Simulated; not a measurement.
**Optical response of CdS (Greenockite)**

Aim: the dielectric function of CdS (Greenockite), and the optical constants that follow from it. The cell comes from an older database entry, whose edges can differ from later determinations, mostly by under a per cent.

Main program and level: unnamed code; DFT, PBE, plane-wave PAW, default files, scalar-relativistic, independent-particle optical response without local fields.

The database entry behind the starting cell differs from later determinations by our own check (about 0.35 % long), so it need not match the best structure at ambient conditions.

## Step 1: The starting structure

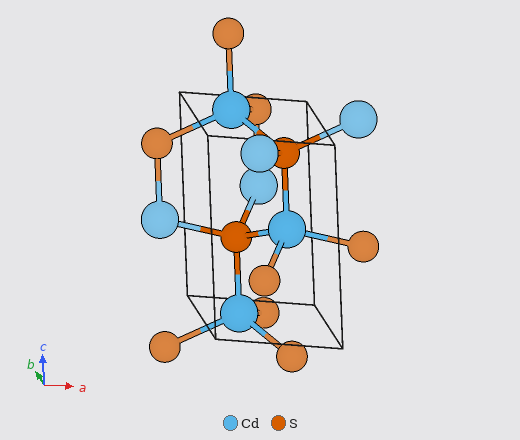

The cell as given, slightly off an axis (cadmium blue, sulfur orange). Some periodic images of atoms are drawn too.

Structure file:

```cif
data_structure
_symmetry_space_group_name_H-M 'P 1'
_symmetry_Int_Tables_number 1
_cell_length_a 4.1500
_cell_length_b 4.1500
_cell_length_c 6.7370
_cell_angle_alpha 90.000
_cell_angle_beta 90.000
_cell_angle_gamma 120.000
_cell_volume 100.48
loop_
_atom_site_label
_atom_site_type_symbol
_atom_site_fract_x
_atom_site_fract_y
_atom_site_fract_z
_atom_site_occupancy
Cd1 Cd 0.66667 0.33333 0.50000 1
Cd2 Cd 0.33333 0.66667 0.00000 1
S3 S 0.66667 0.33333 0.87500 1
S4 S 0.33333 0.66667 0.37500 1
```

## Step 2: Ground state and bands

The self-consistent density comes first; it also tells whether there is a gap, which decides the occupations and the need for a Drude term.

This step: DFT, PBE, plane-wave PAW, default files, scalar-relativistic, ground state.

Input file input.yaml:

```yaml
crystal:
  lattice:
    - [4.15, 0.0, 0.0]
    - [-2.075, 3.5940054257, 0.0]
    - [0.0, 0.0, 6.737]
  atoms:
    - { symbol: Cd, position: [0.6666666667, 0.3333333333, 0.5] }
    - { symbol: Cd, position: [0.3333333333, 0.6666666667, 0.0] }
    - { symbol: S, position: [0.6666666667, 0.3333333333, 0.875] }
    - { symbol: S, position: [0.3333333333, 0.6666666667, 0.375] }
kpoints:
  mp_grid: { grid: [7, 7, 4] }
  band_path:
    path:
      - [[0.0, 0.0, 0.0], [0.5, 0.0, 0.0], [0.33333333, 0.33333333, 0.0], [0.0, 0.0, 0.0], [0.0, 0.0, 0.5], [0.5, 0.0, 0.5], [0.33333333, 0.33333333, 0.5], [0.0, 0.0, 0.5]]
      - [[0.5, 0.0, 0.5], [0.5, 0.0, 0.0]]
      - [[0.33333333, 0.33333333, 0.0], [0.33333333, 0.33333333, 0.5]]
    npoints: 5
scf:
  occupations: { method: fermi_dirac, width: 0.05 }
  n_extra_bands: 8
hamiltonian:
  xc: pbe
  pseudopotentials: { kind: paw }
output:
  forces: true
  stress: true
  populations: true
  write_bands: true
```

Run with:

```console
dft run input.yaml --threads 4 --pin off --max-ram 8192MiB --backend cpu --events-out ev --progress --plain --runs-dir out
```

Numbers of over 12 decimals in the logs are rounded to 6 here.

The program printed:

```text
scf.n_extra_bands = 8 over 26 filled bands (N_el = 52.0): the run solves 34 bands
Engine: dft, aarch64-unknown-linux-gnu
Pseudopotentials: kind: paw
Pseudopotential: Cd, paw, valence charge 20, recommended cutoff 420 eV (normal), Cd.paw
Pseudopotential: S, paw, valence charge 6, recommended cutoff 420 eV (normal), S.paw
Functional definition: PBE
  parameter kappa = 0.804
  parameter beta = 0.066725
  exchange = pbe_x(kappa = kappa, mu = beta*pi^2/3)
  correlation = pbe_c(beta = beta)
Crystal: 4 atoms, lattice volume = 100.483 Å³
Basis set: ecut = 420 eV, 1973 PW (Γ), exchange–correlation on 60×60×96 points (8 copies of the dense FFT grid, shifted against one another)
Bands: 34, of which v1, the nominal top of the filled ones, is band 26 counted from 1 (25 counted from 0)
Symmetry: 12 space group operations
Space group: P63mc (ITA 186), of the structure as read, at distance tolerance 4.6e-5 Å
k-points: 24 of 196 (time reversal used)
Non-local potential: Cd, projectors of the file, l = 0: 3, l = 1: 2, l = 2: 2, l = 3: 1
Non-local potential: S, projectors of the file, l = 0: 2, l = 1: 2, l = 2: 2
PAW form: soft (Blöchl's): semilocal exchange-correlation on the pseudo side does not see the compensation charge
PAW one-centre angular grid: Cd, 590 points (default); XC on 64 Gauss nodes
PAW one-centre angular grid: S, 110 points (default); XC on 64 Gauss nodes
Initial density: superposition of atomic densities (neutral atoms: chi_scale 0, normalization atom), corrected by the library's trained network
Initial wavefunctions: pseudopotential atomic-orbital guess
Functional: x = pbe(κ = 0.804, μ = 0.219515), c = pbe(β = 0.066725)
SCF iter   1: F=—  HF=-18315.636208 eV  |F-HF|=—  |Δ(HF+E_count)|=         —  Δρ=6.16e-4  dr2=4.57e-4  ethr=1.77e-3  ⟨swp⟩=6.4  Hψ=3363  notcnv=0  defer=8
preconditioner: auto → Resta (q_TF=auto, 2.445 Å⁻¹)  ε∞=4.3  [insulator: Δε(μ)=1.190 eV  Ē_g=12.324 eV  σ=0.050 eV  W_gap=1.00  n_scr=22 (ndim 8)  ℏωp=22.2 eV  f_vac=0.131  D(μ)=0.00/eV (n_scr^D=0)  ε∞_Penn≈4.3]
SCF iter   2: F=—  HF=-18315.637652 eV  |F-HF|=—  |Δ(HF+E_count)|=   1.44e-3  Δρ=3.10e-4  dr2=1.13e-4  ethr=8.78e-7  ⟨swp⟩=2.7  Hψ=1675  notcnv=0  defer=25
SCF iter   3: F=—  HF=-18315.637703 eV  |F-HF|=—  |Δ(HF+E_count)|=   5.15e-5  Δρ=1.13e-4  dr2=1.06e-5  ethr=2.18e-7  ⟨swp⟩=2.0  Hψ=1170  notcnv=0  defer=25
SCF iter   4: F=—  HF=-18315.637818 eV  |F-HF|=—  |Δ(HF+E_count)|=   1.15e-4  Δρ=4.31e-5  dr2=1.74e-6  ethr=2.04e-8  ⟨swp⟩=2.0  Hψ=1174  notcnv=0  defer=25
SCF iter   5: F=—  HF=-18315.637822 eV  |F-HF|=—  |Δ(HF+E_count)|=   3.66e-6  Δρ=9.38e-6  dr2=1.07e-7  ethr=3.35e-9  ⟨swp⟩=2.0  Hψ=1174  notcnv=0  defer=25
SCF iter   6: F=-18315.637822 eV  HF=-18315.637822 eV  |F-HF|=7.60e-9  |Δ(HF+E_count)|=   1.78e-7  Δρ=3.07e-6  dr2=1.31e-8  ethr=1.92e-10  ⟨swp⟩=8.2  Hψ=3542  notcnv=0
SCF 1 converged in 6 iterations: F = -18315.637822 eV  dr2 = 1.31e-8
  greatest PAW one-centre occupation: 1.000 electrons in one spin orbital (limit 2), on the Cd atom at site 1 (counted from 0), in its partial waves of l = 0
NSCF: frozen V_eff on 48 k-points
SCF converged after 6 iterations
Free energy (F): -18315.637822 eV
Harris-Foulkes:  -18315.637822 eV  (|F-HF|=7.60e-9)
Internal energy: -18315.637822 eV  (E = F + TS)
E sigma→0 (E₀):  -18315.637822 eV
Entropy (-TS):   -0.000000 eV (-0.000 meV/atom)
Fermi energy:    7.360287 eV
--- Per-component energies (eV) ---
  E_band       = -1020.661892
  E_kinetic    = 1223.478136
  E_local      = -8071.792136  (includes V_loc(G=0)·N_el)
  E_nonlocal   = 124.357479
  E_hartree    = 3706.035820
  E_xc         = -547.680517
  E_vxc        = -618.076361  (∫ρ·V_xc dr)
  E_paw        = -9367.644410  (= ΣΔE_a)
  E_vpaw       = -1090.706271  (= ΣTr[D̂ρ^β])
  E_aug_tail   = 0.000032  (compensation charges beyond the density's cutoff)
  E_ewald      = -5382.392226
  E_smearing   = -0.000000  (= −TS)
  E_closure    = -0.000000  (closes the sum)
  Σ components = -18315.637822   (vs F -18315.637822, Δ=0.00e0)
--- Forces (eV/Å), atoms counted from 1 ---
  atom   1  Cd     0.00000000    -0.00000000    -0.06785592
  atom   2  Cd    -0.00000000     0.00000000    -0.06785592
  atom   3  S     -0.00000000    -0.00000000     0.06785282
  atom   4  S      0.00000000     0.00000000     0.06785282
  max |Σ_I F_I| component: 6.20e-6 eV/Å
--- Stress (GPa, compression-positive) ---
        1.860186      -0.000000      -0.000000
        0.000000       1.860186      -0.000000
       -0.000000       0.000000       2.495899
  P = ⅓ Tr σ = 2.0721 GPa (20.721 kbar)
--- Band table (eV; the first three rows and the last of 24) ---
  k-point 0: bands = [... 22 lower, 5.9765, 6.6889, 6.7317, 6.7317, 7.9277, 9.5228, 13.1914, 13.1914, ... 4 higher]
  k-point 1: bands = [... 22 lower, 6.0807, 6.0807, 6.6141, 6.6141, 8.8119, 9.5955, 13.0352, 13.2610, ... 4 higher]
  k-point 2: bands = [... 22 lower, 6.3408, 6.3408, 6.3408, 6.3408, 9.5729, 9.5729, 12.9037, 12.9037, ... 4 higher]
  k-point 23: bands = [... 22 lower, 4.5023, 4.5023, 5.6080, 5.6080, 11.0578, 11.0578, 12.7340, 12.7340, ... 4 higher]
--- Löwdin populations: 4 sites ---
  site symbol       q [e]
     0     Cd     18.7275
     1     Cd     18.7275
     2      S      7.0804
     3      S      7.0804
  spilling = 0.007389 (of n_electrons = 52.000000)
```

Run time: 3.3 s. Hardware: 4 threads of Arm Neoverse V2, shared host; peak memory 0.43 GiB.

Reading the cycles: dr2 is the Hartree energy of the density residual (eV), the measure of convergence; HF is the Harris–Foulkes estimate of the energy, which meets the free energy F at convergence.

This step gave:

```
free energy                  : -18315.6378 eV
Fermi energy                 : 7.360 eV
gap by band count            : 1.196 eV
electrons                    : 52
symmetry operations          : 12
pressure                     : 2.072 GPa
volume                       : 100.5 Å³
gap on the path              : 1.196 eV
least direct gap on the path : 1.196 eV
```

There is a gap, 1.20 eV on the path, so no carriers' term is needed. The cell is left with a pressure of 2.1 GPa and forces up to 0.07 eV/Å, as it stands unrelaxed at this level.

The electronic bands at the labelled points (eV, zero at the Fermi level; v1 is the highest filled band, c1 the lowest empty one):

| point | v4 | v3 | v2 | v1 | c1 | c2 | c3 | c4 |
| --- | --- | --- | --- | --- | --- | --- | --- | --- |
| Γ | -1.38 | -0.67 | -0.63 | -0.63 | 0.57 | 2.16 | 5.83 | 5.83 |
| M | -3.24 | -2.47 | -1.91 | -1.35 | 3.07 | 3.26 | 4.48 | 5.74 |
| K | -3.67 | -2.45 | -2.45 | -2.22 | 4.03 | 4.44 | 4.44 | 6.51 |
| Γ | -1.38 | -0.67 | -0.63 | -0.63 | 0.57 | 2.16 | 5.83 | 5.83 |
| A | -1.02 | -1.02 | -1.02 | -1.02 | 2.21 | 2.21 | 5.54 | 5.54 |
| L | -1.95 | -1.95 | -1.94 | -1.94 | 2.85 | 2.85 | 4.76 | 4.76 |
| H | -3.00 | -3.00 | -1.73 | -1.73 | 3.76 | 3.76 | 5.46 | 5.46 |
| A | -1.02 | -1.02 | -1.02 | -1.02 | 2.21 | 2.21 | 5.54 | 5.54 |
| jump to L | -1.95 | -1.95 | -1.94 | -1.94 | 2.85 | 2.85 | 4.76 | 4.76 |
| M | -3.24 | -2.47 | -1.91 | -1.35 | 3.07 | 3.26 | 4.48 | 5.74 |
| jump to K | -3.67 | -2.45 | -2.45 | -2.22 | 4.03 | 4.44 | 4.44 | 6.51 |
| H | -3.00 | -3.00 | -1.73 | -1.73 | 3.76 | 3.76 | 5.46 | 5.46 |

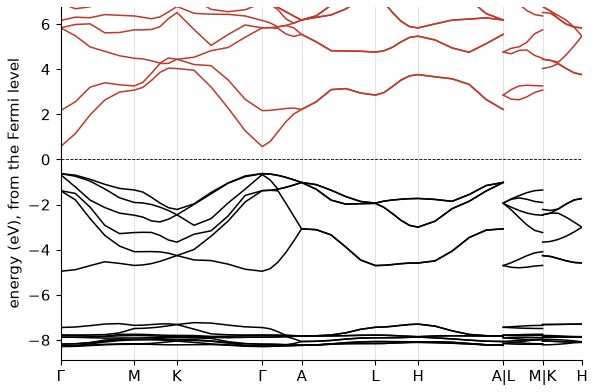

Electronic bands along the path; lines of filled and empty bands in two colours.

## Step 3: Spectrum

The spectrum is a sum over vertical transitions between filled and empty bands at the fixed density, so many empty bands are needed.

This step: DFT, PBE, plane-wave PAW, default files, scalar-relativistic, independent-particle optical response without local fields.

input.yaml, the sections that differ from step 2:

```yaml
kpoints:
  mp_grid: { grid: [7, 7, 4] }
scf:
  occupations: { method: fixed }
output:
  optics:
    e_range: [0, 14]
    de: 0.05
    sigma: 0.1
    nscf_kmesh: { grid: [6, 6, 4] }
    bands: { spectra_wanted_up_to: 14 }
# crystal, hamiltonian: as in step 2
```

The program printed:

```text
[...]
Crystal: 4 atoms, lattice volume = 100.483 Å³
Basis set: ecut = 420 eV, 1973 PW (Γ)
Bands: 32, of which v1, the nominal top of the filled ones, is band 26 counted from 1 (25 counted from 0)
Symmetry: 12 space group operations
[...]
k-points: 24 of 196 (time reversal used)
[...]
SCF iter   1: F=—  HF=-18315.636228 eV  |F-HF|=—  |Δ(HF+E_count)|=         —  Δρ=6.03e-4  dr2=4.57e-4  ethr=1.77e-3  ⟨swp⟩=5.0  Hψ=2603  notcnv=0  defer=95
[...]
SCF iter   9: F=-18315.637870 eV  HF=-18315.637870 eV  |F-HF|=7.28e-12  |Δ(HF+E_count)|=  9.09e-11  Δρ=3.61e-8  dr2=2.06e-12  ethr=1.00e-12  ⟨swp⟩=8.0  Hψ=2728  notcnv=0
SCF 1 converged in 9 iterations: F = -18315.637870 eV  dr2 = 2.06e-12
[...]
NSCF: frozen V_eff on 21 k-points
output.optics: what the bands over the 57 summed would add to eps1, eps2 and the energy-loss function is held between a lower and an upper bound (8 Lanczos steps). eps1, eps2 and their loss function (loss_summed_bands) are given on every row as the summed bands alone make them. Along an axis, on a row where the two bounds hold the loss function to about 1 % of the greater of itself and 0.5 % of |1/eps|, its cell (loss_completed) is given, with the completed eps1 and eps2 that it is formed of (a cell that is left empty reads nan in the table and null in the record). The two bounds hold it so along every axis on all 281 rows up to 14.000 eV. [rest of the remark cut]
SCF converged after 9 iterations
Free energy (F): -18315.637870 eV
[...]
Internal energy: -18315.637870 eV  (E = F + TS)
E sigma→0 (E₀):  -18315.637870 eV
Fermi energy:    6.731692 eV
[...]
--- Band table (eV; the first three rows and the last of 24) ---
  k-point 0: bands = [... 22 lower, 5.9765, 6.6889, 6.7317, 6.7317, 7.9277, 9.5227, 13.1914, 13.1914, ... 2 higher]
  k-point 1: bands = [... 22 lower, 6.0807, 6.0807, 6.6141, 6.6141, 8.8119, 9.5955, 13.0352, 13.2610, ... 2 higher]
  k-point 2: bands = [... 22 lower, 6.3408, 6.3408, 6.3408, 6.3408, 9.5729, 9.5729, 12.9037, 12.9037, ... 2 higher]
  k-point 23: bands = [... 22 lower, 4.5023, 4.5023, 5.6080, 5.6080, 11.0578, 11.0578, 12.7339, 12.7339, ... 2 higher]
```

Wall time 42 s (4 threads); peak memory 0.92 GiB; 2.7 min of CPU time.

This step gave:

* electronic dielectric constant ε∞, mean over x, y and z (by symmetry where fewer were run): 6.396
* absorption onset, first axis (α over 10⁴ cm⁻¹, or the direct gap if that lies higher): 1.236 eV
* main peak of Im epsilon, first axis: 6.691 eV
* photocurrent from vertical transitions in a film 500 nm thick on a perfect mirror (two passes), AM1.5G, no front reflection, all carriers collected: 37.83 mA/cm²
* least direct gap on the mesh: 1.196 eV
* bands summed: 57
* spectra valid up to: 22.77 eV
* program's estimate of the k-sum error in Im epsilon: 0.08 %
* electrons in the f-sum: 21.03

The Im ε has structure finer than the step of the table below, so its rows give means over 0.5 eV, whole bins alone (the curve runs from 0 to 14 eV). Peaks (eV: height): E ∥ x or y 5.70: 7.53, 6.70: 10.00, 7.75: 8.39; E ∥ z 4.45: 9.22, 6.70: 10.5, 7.80: 8.61.

The Im ε by photon energy; means over each step:

| photon energy (eV) | E ∥ x or y | E ∥ z |
| --- | --- | --- |
| 0.5 | 0 | 0 |
| 1.0 | 0.0696 | 0.0379 |
| 1.5 | 1.07 | 1.06 |
| 2.0 | 1.45 | 1.56 |
| 2.5 | 1.63 | 1.78 |
| 3.0 | 1.92 | 2.03 |
| 3.5 | 3.18 | 2.51 |
| 4.0 | 4.82 | 4.08 |
| 4.5 | 6.32 | 8.59 |
| 5.0 | 6.17 | 7.77 |
| 5.5 | 6.60 | 5.66 |
| 6.0 | 5.65 | 4.44 |
| 6.5 | 8.61 | 8.90 |
| 7.0 | 7.02 | 7.08 |
| 7.5 | 7.46 | 6.70 |
| 8.0 | 6.36 | 6.90 |
| 8.5 | 3.36 | 3.42 |
| 9.0 | 2.86 | 2.58 |
| 9.5 | 2.23 | 2.29 |
| 10.0 | 1.87 | 2.17 |
| 10.5 | 1.65 | 1.71 |
| 11.0 | 1.77 | 1.54 |
| 11.5 | 1.43 | 1.45 |
| 12.0 | 1.02 | 0.997 |
| 12.5 | 0.954 | 0.873 |
| 13.0 | 1.03 | 1.07 |
| 13.5 | 0.814 | 0.878 |

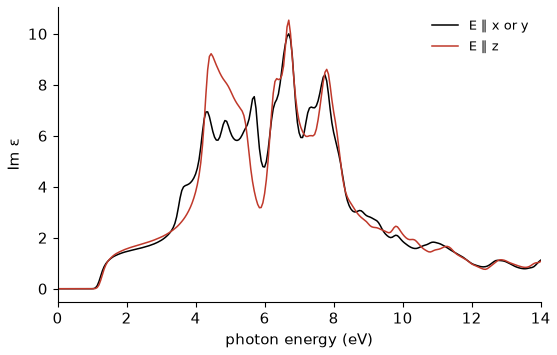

Im ε against photon energy.

Table of Re ε by photon energy:

| photon energy (eV) | E ∥ x or y | E ∥ z |
| --- | --- | --- |
| 0 | 6.37 | 6.44 |
| 1 | 6.91 | 6.95 |
| 2 | 6.93 | 7.06 |
| 3 | 7.41 | 7.27 |
| 4 | 8.06 | 9.33 |
| 5 | 4.59 | 3.59 |
| 6 | 4.06 | 5.47 |
| 7 | -0.0265 | -0.339 |
| 8 | -2.96 | -3.00 |
| 9 | -1.56 | -1.64 |
| 10 | -1.08 | -1.13 |
| 11 | -0.563 | -0.484 |
| 12 | -0.502 | -0.522 |
| 13 | -0.115 | -0.0570 |
| 14 | 0.307 | 0.277 |

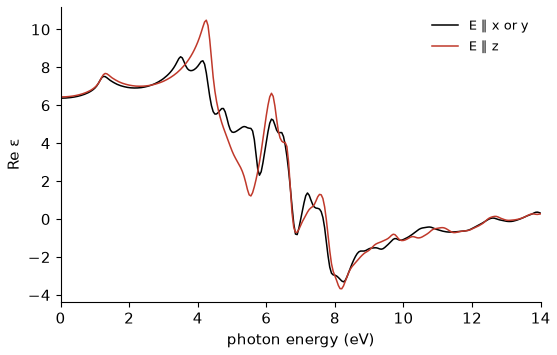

Re ε, plotted against photon energy.

(Part 1 of 2 ends here.)

[Logs are printed without paths, hosts, clocks, repeated set-up lines and the standing remarks that a program may print on its own settings, such as how far it seeks lower states.]

[Hosts, paths, dates, database ids (printed as entryN), source tags and the programs' standing remarks are cut or masked in the printed files.]
